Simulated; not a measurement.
# Collinear magnetic orders of CrAgS2

Wanted: the moments of CrAgS2 and the energy of each order that was tried.

Calculated with an electronic-structure code; PBE with U = 3.5 eV on Cr d; plane-wave spin-polarised DFT, collinear, PAW, self-consistent single point; PAW set soft_1.

The database entry behind the starting cell differs from later determinations by our own check (c about 0.3 % short), so it need not match the best structure at ambient conditions.

## (1) Set-up

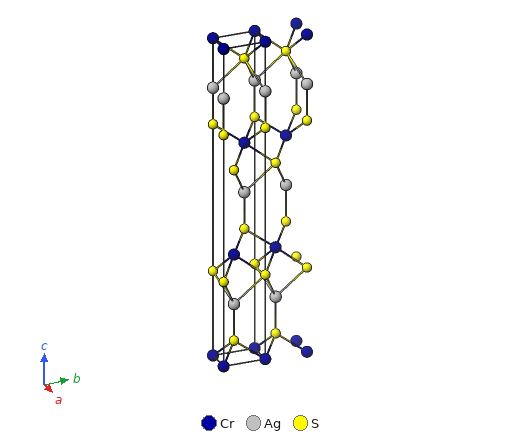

Start, viewed slightly off an axis; chromium blue, silver light grey, sulfur yellow. 1×2×1 cells are drawn. This picture shows the conventional cell, with its axes. Bonds to atoms that aren't drawn are left out. Some periodic images of atoms are drawn too.

## (2) Run 1 (ferro +)

The first start has every moment pointing the same way.

Input file input.yaml:

```yaml
crystal:
  lattice:
    - [1.7487, 1.0096124157, 6.827]
    - [-1.7487, 1.0096124157, 6.827]
    - [0.0, -2.0192248315, 6.827]
  atoms:
    - { symbol: Cr, position: [0.0, 0.0, 0.0], spin: 3.0 }
    - { symbol: Ag, position: [0.156, 0.156, 0.156] }
    - { symbol: S, position: [0.2713, 0.2713, 0.2713] }
    - { symbol: S, position: [0.7341, 0.7341, 0.7341] }
magnetization:
  spin_polarized: true
kpoints:
  mp_grid: { grid: [8, 8, 8] }
hamiltonian:
  xc: pbe
  hubbard:
    sites: [{ species: Cr, l: d, u_eff: 3.5 }]
    projectors: ortho-atomic
  pseudopotentials: { kind: paw, paw: { folder: soft_1 } }
scf:
  occupations: { method: fermi_dirac, width: 0.05 }
checkpoint:
  write: ground.run
  compress: false
  write_wavefunctions: false
  write_every: 100000
output:
  write_density: true
  write_potential: true
  elf: true
  volumetric_format: npy
```

Run with:

```
dft run input.yaml --threads 4 --pin off --max-ram 8192MiB --backend cpu --events-out ev --progress --plain --runs-dir out
```

Numbers of over 12 decimals in the logs are rounded to 6 here.

The program printed:

```text
basis.fft_grid_basis auto: the FFT boxes are laid along the combinations [[1, -1, 0], [0, 1, 0], [0, -1, 1]] of the cell's own vectors, 3.497, 7.119 and 3.497 Å long. The dense box has 24×48×24 points. Along the cell's own vectors, as sized, it would have 48×48×48, 4.00 times as many. Of the 6 symmetry operations that the crystal satisfies within crystal.symmetry.tolerance (time reversal apart; of a slab, those that  [...]
Engine: dft, x86_64-unknown-linux-gnu
Pseudopotentials: kind: paw
Pseudopotential: Cr, paw, valence charge 14, recommended cutoff 420 eV (normal), soft_1/Cr.paw
Pseudopotential: Ag, paw, valence charge 19, recommended cutoff 420 eV (normal), soft_1/Ag.paw
Pseudopotential: S, paw, valence charge 6, recommended cutoff 420 eV (normal), soft_1/S.paw
Functional definition: PBE
  parameter kappa = 0.804
  parameter beta = 0.066725
  exchange = pbe_x(kappa = kappa, mu = beta*pi^2/3)
  correlation = pbe_c(beta = beta)
Crystal: 4 atoms, lattice volume = 72.319 Å³
Basis set: ecut = 420 eV, 1415 PW (Γ), FFT grids on a1−a2, a2, −a2+a3
Bands: 29, of which v1, the nominal top of the filled ones, is band 23 counted from 1 (22 counted from 0)
Symmetry: 6 space group operations
Space group: R3m (ITA 160), of the structure as read, at distance tolerance 4.2e-5 Å
Magnetic group: BNS 160.65 (UNI 1295), of the structure as read, at distance tolerance 4.2e-5 Å
k-points: 65 of 512 (time reversal used)
Non-local potential: Cr, projectors of the file, l = 0: 3, l = 1: 2, l = 2: 3, l = 3: 1
Non-local potential: Ag, projectors of the file, l = 0: 3, l = 1: 2, l = 2: 2, l = 3: 1
Non-local potential: S, projectors of the file, l = 0: 2, l = 1: 2, l = 2: 1
PAW form: soft (Blöchl's): semilocal exchange-correlation on the pseudo side does not see the compensation charge
PAW one-centre angular grid: Cr, 590 points (default); XC on 64 Gauss nodes
PAW one-centre angular grid: Ag, 590 points (default); XC on 64 Gauss nodes
PAW one-centre angular grid: S, 110 points (default); XC on 64 Gauss nodes
Initial density: superposition of atomic densities (chi_scale 0.1, normalization cell, long waves kept (reshape's long-wave potential 0.20 eV rms))
Starting moments: Σ|m| = 3 μB on 1 of 4 sites
Initial wavefunctions: pseudopotential atomic-orbital guess
Functional: x = pbe(κ = 0.804, μ = 0.219515), c = pbe(β = 0.066725)
SCF iter   1: F=—  HF=-12772.963983 eV  |F-HF|=—  |Δ(HF+E_count)|=         —  Δρ=5.64e-2 (↑5.64e-2 ↓3.30e-2)  dr2=1.48e1  dr2_m=3.61e-1  M=3.054 μB ∫|m|=4.149 μB  β_m=1.00  ethr=3.10e-3  ⟨swp⟩=6.3  Hψ=17293  notcnv=0
preconditioner: auto → Kerker (q_TF=auto, 2.521 Å⁻¹)  [metal: Δε(μ)=0.099 eV  Ē_g=7.898 eV  σ=0.050 eV  W_gap=0.46  n_scr=22 (ndim 8)  ℏωp=23.5 eV  f_vac=0.000  D(μ)=1.00/eV (n_scr^D=2)]
spin=Collinear: Kerker preconditioning applied to the charge; magnetization (m = ρ↑ − ρ↓) channel mixes plain (no charge-response kernel on spin).
SCF iter   2: F=—  HF=-12772.466232 eV  |F-HF|=—  |Δ(HF+E_count)|=   4.98e-1  Δρ=2.39e-2 (↑2.39e-2 ↓1.82e-2)  dr2=3.00e0  dr2_m=8.74e-2  M=3.000 μB ∫|m|=4.000 μB  β_m=0.30  ethr=3.10e-3  ⟨swp⟩=3.7  Hψ=8157  notcnv=0  defer=108
preconditioner: auto → Resta (q_TF=auto, 2.521 Å⁻¹)  ε∞=8.6  [insulator: Δε(μ)=0.511 eV  Ē_g=8.502 eV  σ=0.050 eV  W_gap=0.99  n_scr=22 (ndim 8)  ℏωp=23.5 eV  f_vac=0.000  D(μ)=0.01/eV (n_scr^D=0)  ε∞_Penn≈8.6]
spin=Collinear: Resta preconditioning applied to the charge; magnetization (m = ρ↑ − ρ↓) channel mixes plain (no charge-response kernel on spin).
SCF iter   3: F=—  HF=-12772.328866 eV  |F-HF|=—  |Δ(HF+E_count)|=   1.37e-1  Δρ=1.46e-2 (↑1.46e-2 ↓1.24e-2)  dr2=1.49e0  dr2_m=3.95e-2  M=3.000 μB ∫|m|=4.007 μB  β_m=0.30  ethr=3.10e-3  ⟨swp⟩=2.1  Hψ=5266  notcnv=0  defer=113
SCF iter   4: F=—  HF=-12772.168983 eV  |F-HF|=—  |Δ(HF+E_count)|=   1.60e-1  Δρ=7.82e-3 (↑7.82e-3 ↓6.57e-3)  dr2=1.50e-1  dr2_m=2.04e-2  M=3.000 μB ∫|m|=3.994 μB  β_m=0.30  ethr=3.10e-3  ⟨swp⟩=2.9  Hψ=5859  notcnv=0  defer=112
SCF iter   5: F=—  HF=-12772.219684 eV  |F-HF|=—  |Δ(HF+E_count)|=   5.07e-2  Δρ=8.81e-3 (↑8.81e-3 ↓4.30e-3)  dr2=4.72e-2  dr2_m=2.29e-2  M=3.000 μB ∫|m|=3.916 μB  β_m=0.30  ethr=3.34e-4  ⟨swp⟩=3.2  Hψ=6034  notcnv=0  defer=106
SCF iter   6: F=—  HF=-12772.258668 eV  |F-HF|=—  |Δ(HF+E_count)|=   3.90e-2  Δρ=5.14e-3 (↑5.14e-3 ↓3.71e-3)  dr2=1.50e-2  dr2_m=1.10e-2  M=3.000 μB ∫|m|=3.907 μB  β_m=0.30  ethr=1.05e-4  ⟨swp⟩=2.2  Hψ=5073  notcnv=0  defer=106
SCF iter   7: F=—  HF=-12772.281393 eV  |F-HF|=—  |Δ(HF+E_count)|=   2.27e-2  Δρ=3.64e-3 (↑2.28e-3 ↓3.64e-3)  dr2=4.31e-3  dr2_m=5.18e-3  M=3.000 μB ∫|m|=3.901 μB  β_m=0.30  ethr=3.32e-5  ⟨swp⟩=2.2  Hψ=6124  notcnv=0  defer=106
SCF iter   8: F=—  HF=-12772.294938 eV  |F-HF|=—  |Δ(HF+E_count)|=   1.35e-2  Δρ=3.72e-3 (↑3.72e-3 ↓2.31e-3)  dr2=3.87e-3  dr2_m=5.69e-3  M=3.000 μB ∫|m|=3.866 μB  β_m=0.30  ethr=9.58e-6  ⟨swp⟩=2.0  Hψ=6796  notcnv=0  defer=106
SCF iter   9: F=—  HF=-12772.303318 eV  |F-HF|=—  |Δ(HF+E_count)|=   8.38e-3  Δρ=2.31e-3 (↑2.31e-3 ↓2.02e-3)  dr2=5.36e-4  dr2_m=3.08e-3  M=3.000 μB ∫|m|=3.856 μB  β_m=0.30  ethr=8.60e-6  ⟨swp⟩=2.4  Hψ=6259  notcnv=0  defer=106
SCF iter  10: F=—  HF=-12772.308393 eV  |F-HF|=—  |Δ(HF+E_count)|=   5.08e-3  Δρ=2.45e-3 (↑2.45e-3 ↓1.51e-3)  dr2=1.04e-3  dr2_m=2.58e-3  M=3.000 μB ∫|m|=3.838 μB  β_m=0.30  ethr=1.19e-6  ⟨swp⟩=2.3  Hψ=5509  notcnv=0  defer=106
SCF iter  11: F=—  HF=-12772.311599 eV  |F-HF|=—  |Δ(HF+E_count)|=   3.21e-3  Δρ=2.17e-3 (↑2.17e-3 ↓1.22e-3)  dr2=1.07e-3  dr2_m=1.89e-3  M=3.000 μB ∫|m|=3.824 μB  β_m=0.30  ethr=1.19e-6  ⟨swp⟩=2.4  Hψ=5518  notcnv=0  defer=106
SCF iter  12: F=—  HF=-12772.313507 eV  |F-HF|=—  |Δ(HF+E_count)|=   1.91e-3  Δρ=1.54e-3 (↑1.54e-3 ↓1.16e-3)  dr2=1.92e-4  dr2_m=1.21e-3  M=3.000 μB ∫|m|=3.814 μB  β_m=0.30  ethr=1.19e-6  ⟨swp⟩=2.3  Hψ=5430  notcnv=0  defer=106
SCF iter  13: F=—  HF=-12772.314768 eV  |F-HF|=—  |Δ(HF+E_count)|=   1.26e-3  Δρ=1.24e-3 (↑1.24e-3 ↓1.05e-3)  dr2=4.75e-5  dr2_m=8.65e-4  M=3.000 μB ∫|m|=3.805 μB  β_m=0.30  ethr=4.27e-7  ⟨swp⟩=2.5  Hψ=5592  notcnv=0  defer=106
Mixer restart at iter 13: flushing history
spin-set hold released at iteration 13 (site moments contracting): the magnetisation degrees of freedom join the quasi-Newton model from the next iteration; the mixer history was flushed
SCF iter  14: F=—  HF=-12772.315624 eV  |F-HF|=—  |Δ(HF+E_count)|=   8.56e-4  Δρ=1.13e-3 (↑1.13e-3 ↓8.84e-4)  dr2=7.30e-5  dr2_m=6.69e-4  M=3.000 μB ∫|m|=3.795 μB  β_m=0.39  ethr=1.06e-7  ⟨swp⟩=2.0  Hψ=6128  notcnv=0  defer=106
SCF iter  15: F=—  HF=-12772.317290 eV  |F-HF|=—  |Δ(HF+E_count)|=   1.67e-3  Δρ=5.02e-4 (↑3.48e-4 ↓5.02e-4)  dr2=2.52e-5  dr2_m=1.15e-4  M=3.000 μB ∫|m|=3.765 μB  β_m=0.58  ethr=1.06e-7  ⟨swp⟩=3.0  Hψ=7406  notcnv=0  defer=106
SCF iter  16: F=—  HF=-12772.317613 eV  |F-HF|=—  |Δ(HF+E_count)|=   3.22e-4  Δρ=2.73e-4 (↑2.73e-4 ↓1.31e-4)  dr2=2.66e-5  dr2_m=2.55e-5  M=3.000 μB ∫|m|=3.743 μB  β_m=0.69  ethr=5.61e-8  ⟨swp⟩=2.6  Hψ=6599  notcnv=0  defer=106
SCF iter  17: F=—  HF=-12772.317640 eV  |F-HF|=—  |Δ(HF+E_count)|=   2.79e-5  Δρ=5.47e-5 (↑5.47e-5 ↓4.14e-5)  dr2=8.44e-6  dr2_m=3.28e-7  M=3.000 μB ∫|m|=3.737 μB  β_m=0.75  ethr=5.61e-8  ⟨swp⟩=2.0  Hψ=6364  notcnv=0  defer=106
SCF iter  18: F=—  HF=-12772.317640 eV  |F-HF|=—  |Δ(HF+E_count)|=   3.63e-7  Δρ=1.83e-5 (↑1.83e-5 ↓9.97e-6)  dr2=7.44e-7  dr2_m=4.12e-8  M=3.000 μB ∫|m|=3.736 μB  β_m=0.76  ethr=1.88e-8  ⟨swp⟩=1.5  Hψ=4088  notcnv=0  defer=106
SCF iter  19: F=-12772.317640 eV  HF=-12772.317640 eV  |F-HF|=2.26e-9  |Δ(HF+E_count)|=   6.16e-8  Δρ=2.68e-6 (↑2.68e-6 ↓2.35e-6)  dr2=7.29e-9  dr2_m=2.34e-9  M=3.000 μB ∫|m|=3.736 μB  ethr=2.22e-10  ⟨swp⟩=6.2  Hψ=13335  notcnv=0
SCF 1 converged in 19 iterations: F = -12772.317640 eV  dr2 = 7.29e-9
  greatest PAW one-centre occupation: 1.001 electrons in one spin orbital (limit 2), on the Ag atom at site 1 (counted from 0), in its partial waves of l = 0
SCF converged after 19 iterations
Magnetization: 3.0000 μB (24.0000 up, 21.0000 down)
Absolute magnetization: 3.7370 μB (∫|ρ↑−ρ↓|, with the PAW one-centre terms)
Spin contamination: 0.1622 ħ² per cell (⟨S²⟩ above its minimum at these occupations)
Per-site moments (μB) at R_I (Å): [(2.922575, 0.984091), (-0.021179, 0.97410196125), (-0.152257, 0.97410196125), (-0.114888, 1.009126)]
Free energy (F): -12772.317640 eV
Harris-Foulkes:  -12772.317640 eV  (|F-HF|=2.26e-9)
Internal energy: -12772.317612 eV  (E = F + TS)
E sigma→0 (E₀):  -12772.317626 eV
Entropy (-TS):   -0.000028 eV (-0.007 meV/atom)
Fermi energy:    10.464854 eV
--- Per-component energies (eV) ---
  E_band       = -584.902872
  E_kinetic    = 981.046604
  E_local      = -4848.033082  (includes V_loc(G=0)·N_el)
  E_nonlocal   = 148.695861
  E_hartree    = 2222.828773
  E_xc         = -451.487777
  E_vxc        = -512.409680  (∫ρ·V_xc dr)
  E_hubbard    = 1.934035  (on-site DFT+U / exact-exchange correction)
  E_vhub       = -4.443433  (the Hubbard potential's part of the band-sum identity)
  E_paw        = -6395.665193  (= ΣΔE_a)
  E_vpaw       = -795.418272  (= ΣTr[D̂ρ^β])
  E_aug_tail   = 0.001226  (compensation charges beyond the density's cutoff)
  E_ewald      = -4431.638060
  E_smearing   = -0.000028  (= −TS)
  E_closure    = 0.000000  (closes the sum)
  Σ components = -12772.317640   (vs F -12772.317640, Δ=0.00e0)
--- Band table (eV; the first three rows and the last of 130) ---
  k-point 0 ↑: bands = [... 19 lower, 7.5745, 7.5853, 8.9862, 10.1633, 10.1633, 12.2997, 12.3442, 12.3442, ... 2 higher]
  k-point 1 ↑: bands = [... 19 lower, 7.4332, 7.5808, 9.2503, 9.5743, 10.1087, 11.6497, 12.2131, 12.9667, ... 2 higher]
  k-point 2 ↑: bands = [... 19 lower, 7.1805, 7.5683, 8.6902, 9.5506, 9.7950, 11.0840, 12.0460, 13.8479, ... 2 higher]
  k-point 64 ↓: bands = [... 19 lower, 9.6493, 9.6493, 12.9634, 12.9634, 13.2928, 14.4131, 14.4131, 14.4383, ... 2 higher]
Occupation matrices written to <dir>
```

The job ended after 4.1 s (4 threads of AMD EPYC 9B45 (Zen 5), shared host; peak memory 0.65 GiB).

Site moment by atom:

```csv
atom,site moment (μB)
Cr1,2.92
Ag2,-0.02
S3,-0.15
S4,-0.11
```

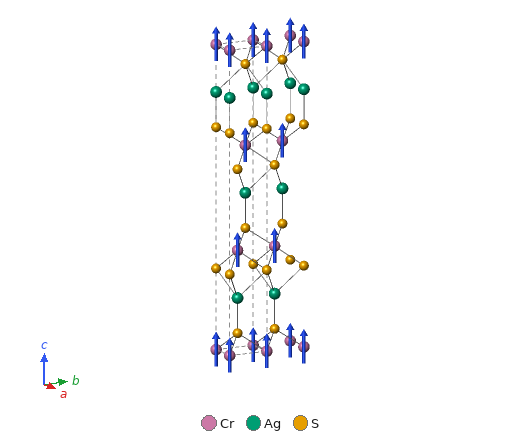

Site moment as arrows, the longest 2.92 μB. Up and down stand for the sign. Arrows give size and sign along the axis of quantisation, drawn up and down the page. Bonds to atoms that aren't drawn are left out. 1×2×1 conventional cells are drawn. Some periodic images of atoms are drawn too.

The run ends ferromagnetic, with moments up to 2.92 μB.

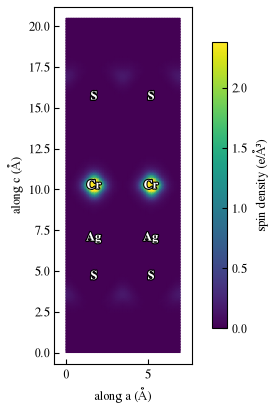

Spin density in the ac plane of the conventional cell at fractional y = 0.000, with atoms of Cr and Ag and S within 0.2 Å of it. The map starts off the cell's origin, so that atoms lie inside it.

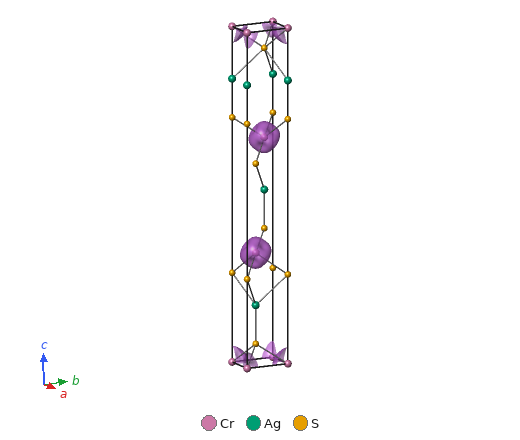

Surface of spin density = 0.2 e/Å³, which holds about 70 % of the integral of its size. Bonds to atoms that aren't drawn are left out.

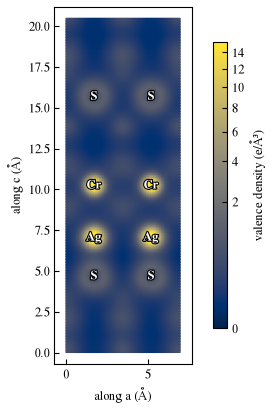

Valence density in the ac plane of the conventional cell at fractional y = 0.000, with atoms of Cr and Ag and S within 0.2 Å of it. It is the smooth field of the valence electrons, not physical close to the nuclei. The map starts off the cell's origin, so that atoms lie inside it. The colour scale is stretched toward low values.

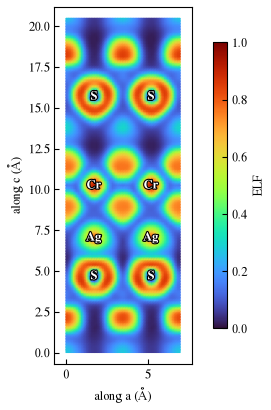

ELF in the ac plane of the conventional cell at fractional y = 0.000, with atoms of Cr and Ag and S within 0.2 Å of it. It is the smooth field of the valence electrons, not physical close to the nuclei. The map starts off the cell's origin, so that atoms lie inside it.

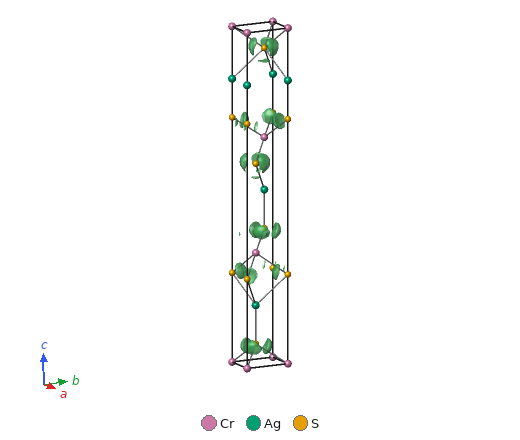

Surface of ELF = 0.84. Bonds to atoms that aren't drawn are left out.

(Part 1 of 2 ends here.)

[Logs and program files are shortened in this print: banners, set-up blocks, solver, clock and traceback lines can be left out without a mark of their own.]

[Logs are printed without paths, hosts, clocks, repeated set-up lines and the standing remarks that a program may print on its own settings, such as how far it seeks lower states.]

[Hosts, paths, dates, database ids (printed as entryN), source tags and the programs' standing remarks are cut or masked in the printed files.]

[Where a cell is said to come from a database of computed structures, the database is the Materials Project.]
